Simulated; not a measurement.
# Charge state +1 of H_i (bond centre, by O) in MgO (Fm-3m), part 2 of 2

Wanted: the geometry of H_i (bond centre, by O) at charge +1 in MgO (Fm-3m), and the states that it brings. We take a cell of 32 host atoms with 1 H put in.

Plane-wave PAW DFT, LDA; relaxation and single points of a defect supercell at fixed charge in a uniform background.

So far: The structure; Geometry, LDA.

## (3) Levels and charges at this geometry

Level of this step: plane-wave PAW DFT, LDA; single point of a charged defect supercell on the structure relaxed with LDA; PAW set soft_1.

Defect states can disperse in a cell of this size, so the energy is taken again at a 2×2×2 shifted mesh, on the relaxed structure. This run also reports how far each state near the gap is spread.

The sampling is now a 2×2×2 shifted mesh.

qp1.point/input.yaml reads:

```yaml
crystal:
  checkpoint: "../qp1.relax.run"
  host: checkpoint
total_charge: 1
basis:
  ecutwfc: 420
  xc_grid: 2
hamiltonian:
  xc: lda
  pseudopotentials: { kind: paw, paw: { folder: soft_1 }, xc_functional: pbe }
kpoints:
  mp_grid: { grid: [2, 2, 2], shift: [0.5, 0.5, 0.5] }
scf:
  occupations: { method: fermi_dirac, width: 0.01 }
  max_iter: 100
output:
  forces: true
  eigenvalues: true
  charged_corrections:
    epsilon: 3.24
    static_epsilon: 10.37
    defect_position: [0.375, 0.375, 0.5]
  eigenstates: { localisation: true }
  populations: true
  band_densities: [{ bands: [v1, v1] }, { bands: [c1, c1] }]
  write_density: true
  write_potential: true
  volumetric_format: npy
checkpoint:
  write: "../qp1.point.run"
  compress: false
  write_wavefunctions: false
  write_every: 100000
```

Command:

```sh
$ dft run input.yaml --threads 8 --pin off --max-ram 15073MiB --backend cpu --events-out ev --progress --plain --runs-dir out
```

Numbers of over 12 decimals in the logs are rounded to 6 here.

Output:

```text
[...]
Warning: at least one further symmetry operation maps every atom of the structure, as the run holds it, onto an atom to within 2.34e-5 (fractional), and is not used: no operation is sought that the atoms, as the run holds them, miss by more than 2.00e-5, [...]
crystal.checkpoint: the structure is that of <dir>, a `relax` run, at its step 9: its result, under lda at a charge of 1 e; 33 atoms read, 0 with a starting moment; no density is read with it (checkpoint.read); crystal.structure_sha256 for this input is
[...]
Crystal: 33 atoms, lattice volume = 288.088 Å³
Basis set: ecut = 420 eV, 5481 PW (Γ), exchange–correlation on 100×100×100 points (8 copies of the dense FFT grid, shifted against one another)
Bands: 161, of which v1, the nominal top of the filled ones, is band 128 counted from 1 (127 counted from 0)
Symmetry: 1 space group operations
[...]
k-points: 4 of 8 (time reversal used)
[...]
SCF iter   1: F=—  HF=-39387.971464 eV  |F-HF|=—  |Δ(HF+E_count)|=         —  Δρ=7.83e-2  dr2=1.10e1  ethr=3.10e-3  ⟨swp⟩=6.0  Hψ=2732  notcnv=0  defer=4
[...]
SCF iter  10: F=-39385.594981 eV  HF=-39385.594981 eV  |F-HF|=5.97e-10  |Δ(HF+E_count)|=   2.38e-8  Δρ=2.01e-6  dr2=9.35e-9  ethr=3.91e-11  ⟨swp⟩=16.5  Hψ=5275  notcnv=0
SCF 1 converged in 10 iterations: F = -39385.594981 eV  dr2 = 9.35e-9
[...]
SCF converged after 10 iterations
Free energy (F): -39385.594981 eV
[...]
Internal energy: -39385.594981 eV  (E = F + TS)
E sigma→0 (E₀):  -39385.594981 eV
Fermi energy:    11.066095 eV
[...]
--- Forces (eV/Å), atoms counted from 1 ---
  atom   1  Mg    -0.00062291    -0.00065112    -0.00092066
  atom   2  Mg    -0.00007999     0.00175002    -0.00118907
  [... 3 atoms left out ...]
  atom   6  Mg     0.00221405    -0.00197560     0.00586992
  atom   7  Mg    -0.00064846     0.01005931    -0.00059946
  [... 4 atoms left out ...]
  atom  12  Mg    -0.01061271     0.00075276    -0.00070709
  [... 2 atoms left out ...]
  atom  15  Mg     0.00247744    -0.00562936     0.00216245
  [... 2 atoms left out ...]
  atom  18  O      0.00087029     0.00184124     0.00248805
  [... 2 atoms left out ...]
  atom  21  O     -0.00152975     0.00899361    -0.00160161
  [... 1 atom left out ...]
  atom  23  O     -0.00191446    -0.00071147     0.00263455
  [... 2 atoms left out ...]
  atom  26  O     -0.00876486     0.00182634    -0.00194703
  atom  27  O      0.04961646    -0.04935072     0.04996159
  [... 5 atoms left out ...]
  atom  33  H     -0.03631279     0.03464120    -0.03489208
  max |Σ_I F_I| component: 8.13e-6 eV/Å
--- Charged-cell corrections in eV (Makov–Payne, q = +1.000 e, ε = 3.240 of the electrons, 10.370 with the ions) ---
[...]
E_corr1          = +0.971855  (monopole, q²α_M/2εL)
  F Makov-Payne    = n/a  (the rows are of the electrons' constant alone; dft place-levels tells what screens the charge)
[...]
--- Band table (eV) ---
[...]
[... further k-points left out ...]
--- Löwdin populations: 33 sites ---
  site symbol       q [e]
     0     Mg      8.4671
     1     Mg      8.4670
  [... 3 atoms left out ...]
     5     Mg      8.4519
     6     Mg      8.4591
  [... 4 atoms left out ...]
    11     Mg      8.4591
  [... 2 atoms left out ...]
    14     Mg      8.4519
  [... 2 atoms left out ...]
    17      O      7.3714
  [... 2 atoms left out ...]
    20      O      7.3479
  [... 1 atom left out ...]
    22      O      7.3714
  [... 2 atoms left out ...]
    25      O      7.3478
    26      O      7.0398
  [... 5 atoms left out ...]
    32      H      0.7351
  spilling = 0.008992 (of n_electrons = 256.000000)
--- Band densities, each state counted as filled ---
  window                                       electrons  max residual (eV)  cut levels
  bands: [v1, v1]                               2.000000             1.4e-9           1
  bands: [c1, c1]                               2.000000             7.8e-5           0
```

It took 5.3 s on 8 threads of Intel Xeon at 2.80GHz (Skylake/Cascade Lake), shared host; peak memory 1.2 GiB.

Under LDA at a 2×2×2 shifted mesh the largest force component on this structure is 0.05 eV/Å.

States next to the filling edge at the first k-point, on the run's own zero (eigenstates.tsv). The participation number counts the atoms that a state is spread over, of 33; bands count from 0.

```tsv
spin	band	energy (eV)	occupation	participation	largest share on	share
both	122	7.802	2.00	14.4	O18	0.09
both	123	7.845	2.00	15.4	O30	0.09
both	124	7.845	2.00	15.4	O21	0.08
both	125	7.884	2.00	16.2	O18	0.08
both	126	7.898	2.00	14.8	O26	0.11
both	127	7.898	2.00	14.8	O21	0.12
both	128	14.663	0.00	11.6	H33	0.22
both	129	15.524	0.00	31.0	O29	0.05
both	130	15.539	0.00	28.6	O25	0.06
both	131	15.539	0.00	28.6	O19	0.05
both	132	16.675	0.00	17.9	H33	0.16
```

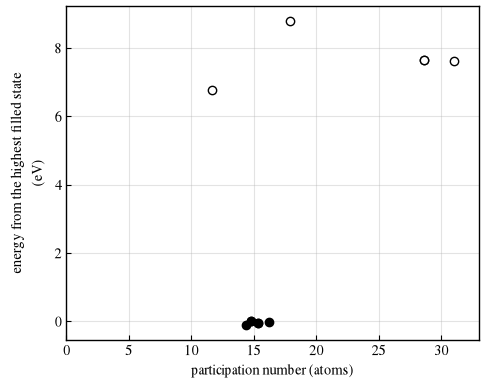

States next to the filling edge at the first k-point: energy against spread. Filled marks are occupied, open marks empty.

Under LDA at the first k-point of a 2×2×2 shifted mesh, the highest filled state is spread over 15 of 33 atoms, and the lowest empty one, 6.77 eV above it, is spread over 12 of 33 atoms.

Löwdin populations of the atoms near the centre, and their excess over far atoms of the same element, which can also hold differences between inequivalent host sites (the log counts sites from 0):

```tsv
atom	distance from the centre (Å)	electrons	excess
H33	0.94	0.735	-
O27	1.02	7.040	-0.334
Mg6	1.22	8.452	-0.014
O26	2.26	7.348	-0.026
O21	2.27	7.348	-0.026
O23	2.34	7.371	-0.003
O18	2.34	7.371	-0.003
Mg12	2.36	8.459	-0.007
```

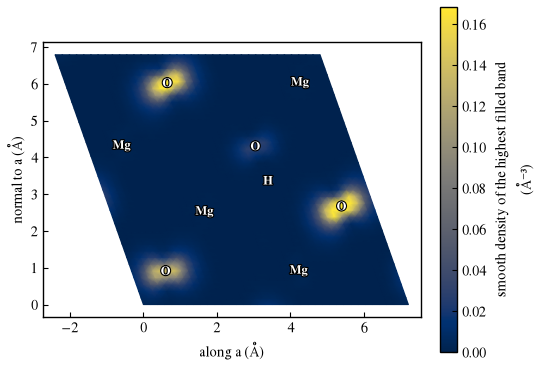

Smooth density of the highest filled band in the ab plane at fractional z = 0.500, through the centre, with atoms of Mg and O and H within 0.45 Å of it.

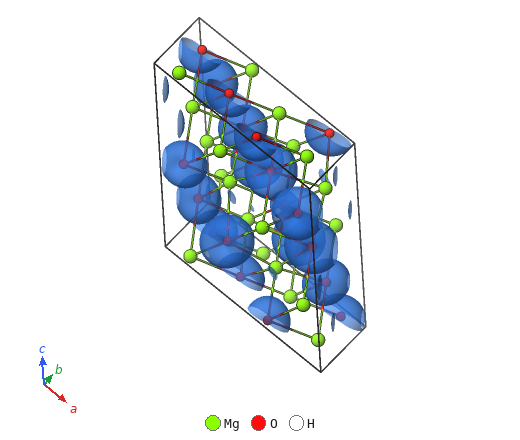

Surface of smooth density of the highest filled band = 0.015 Å⁻³, which holds about 70 % of the integral of its size.

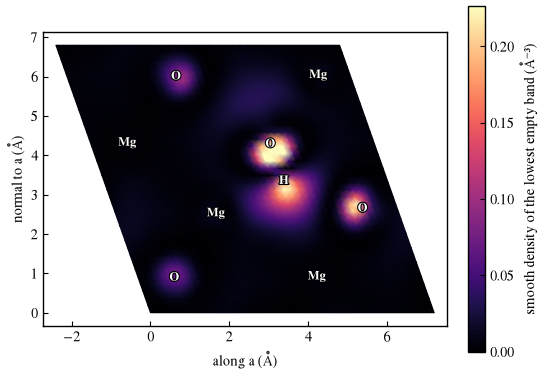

Smooth density of the lowest empty band in the ab plane at fractional z = 0.500, through the centre, with atoms of Mg and O and H within 0.45 Å of it.

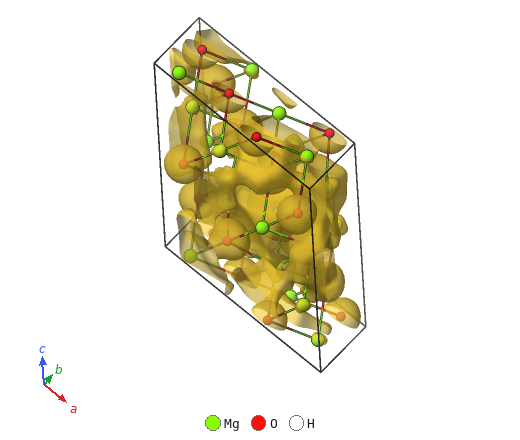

Surface of smooth density of the lowest empty band = 0.0056 Å⁻³, which holds about 70 % of the integral of its size.

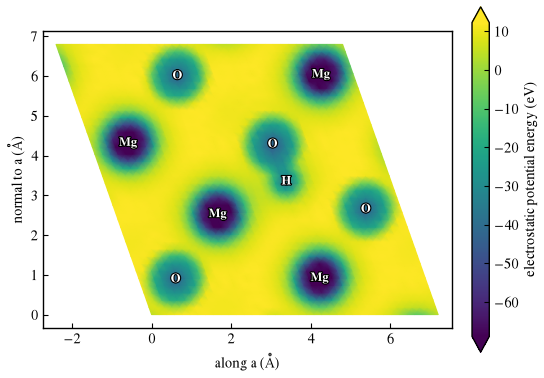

Electrostatic potential energy in the ab plane at fractional z = 0.500, through the centre, with atoms of Mg and O and H within 0.45 Å of it. With pseudopotentials it is smooth inside the atoms' cores, unlike the true potential.

## (4) A series in k-mesh

qp1.s0/input.yaml reads:

```yaml
crystal:
  checkpoint: "../qp1.relax.run"
  host: checkpoint
total_charge: 1
basis:
  ecutwfc: 420
  xc_grid: 2
hamiltonian:
  xc: lda
  pseudopotentials: { kind: paw, paw: { folder: soft_1 }, xc_functional: pbe }
kpoints:
  mp_grid: { grid: [1, 1, 1] }
scf:
  occupations: { method: fixed }
  max_iter: 100
output:
  forces: true
  eigenvalues: true
  charged_corrections:
    epsilon: 3.24
    static_epsilon: 10.37
    defect_position: [0.375, 0.375, 0.5]
checkpoint:
  write: "../qp1.s0.run"
  compress: false
  write_wavefunctions: false
  write_every: 100000
```

Single points on the same structure, on Intel Xeon at 2.80GHz (Skylake/Cascade Lake), shared host:

```tsv
setting	threads	energy less the last (eV)	largest force (eV/Å)	SCF cycles	time	peak memory (GiB)
1x1x1 Gamma	8	0.5543	0.005	10	1.6 s	0.48
1x1x1 quarter point	8	0.1123	0.028	8	2 s	0.59
1x1x1 zone corner	8	0.0866	0.018	10	1.4 s	0.56
2x2x2 Gamma	8	0.0099	0.048	8	3.6 s	1.7
3x3x3 Gamma	8	0.0000	0.049	10	11 s	2.0
```

From the caveats of place-levels on the LDA run of this state at a 2×2×2 shifted mesh, each cut to its opening words:

- charge +1: it parts from the run at its places by a charge that spreads by about 1.8 Å along one vector (1 Å or more is wide), by its potential at epsilon 3.24, taken for [...]
- charge +1: its alignment with the host at atomic sites is doubtful: the mean over the far sites moves by +0.1150 eV from their farther parts to their nearer, more than [...]
- charge +1: the far atoms show a dipole or second moment of the defect's charge, for which the correction takes or leaves out 0.139 eV: further moments aren't read, and [...]
- charge +1: its displacements don't fall off away from the defect: farther atoms stand 0.032 Å off the host's places

## (5) Results

```yaml
charge: +1
total_moment: none, the run has no spin polarisation
energy_gained_in_the_first_finished_relaxation_of_this_state_as_set_up: 6.09 eV, from the start as set up
largest_displacement_from_the_places_given_at_the_start: 0.92 Å
neighbours_of_h33: O 0.99, Mg 1.89, Mg 1.89, Mg 1.89, O 2.13, O 2.13, O 2.13 Å
highest_filled_state_at_the_first_k_point: spread over 15 of 33 atoms
lowest_empty_state_at_the_first_k_point: 6.77 eV above it, spread over 12 of 33 atoms
```

What this shows: At charge +1 the cell relaxes by 6.09 eV from its start (a figure that depends in part on that start) in its first finished relaxation; after the last one (LDA) atoms stand up to 0.92 Å from the places given at the start; at the first k-point the highest filled state is spread over 15 of 33 atoms and the lowest empty one lies 6.77 eV above it. place-levels (LDA) holds charge +1 at 0 μB, and puts (+1/0) at 5.03 eV (with band filling) (no change of the lowest state) above the valence top, with a gap of 5.03 eV. The energy fell by 6.091 eV from the randomly displaced start; against the sites as typed, H33 ends farthest off, by 0.92 Å, once the mean shift is taken out. H33 ends 0.94 Å from where it was put, so the defect's name tells the start alone. Against a neutral run at the same places, place-levels reads the difference in charge as wide (1.80 Å where it is widest against the cell, wide from 1.02 Å); the carrier so read can be that of either run. Limits: the images are only 7.2 Å apart; LDA makes the gap too small and tends to spread out bound carriers.

[Logs are printed without paths, hosts, clocks, repeated set-up lines and the standing remarks that a program may print on its own settings, such as how far it seeks lower states.]

[Hosts, paths, dates, database ids (printed as entryN), source tags and the programs' standing remarks are cut or masked in the printed files.]

[A defect's name tells the site on which it was built; relaxed atoms can leave that site.]

[For some hosts the program warned that the k-mesh of the response run may be too coarse for force constants and the static dielectric constant; such warnings are not shown here.]
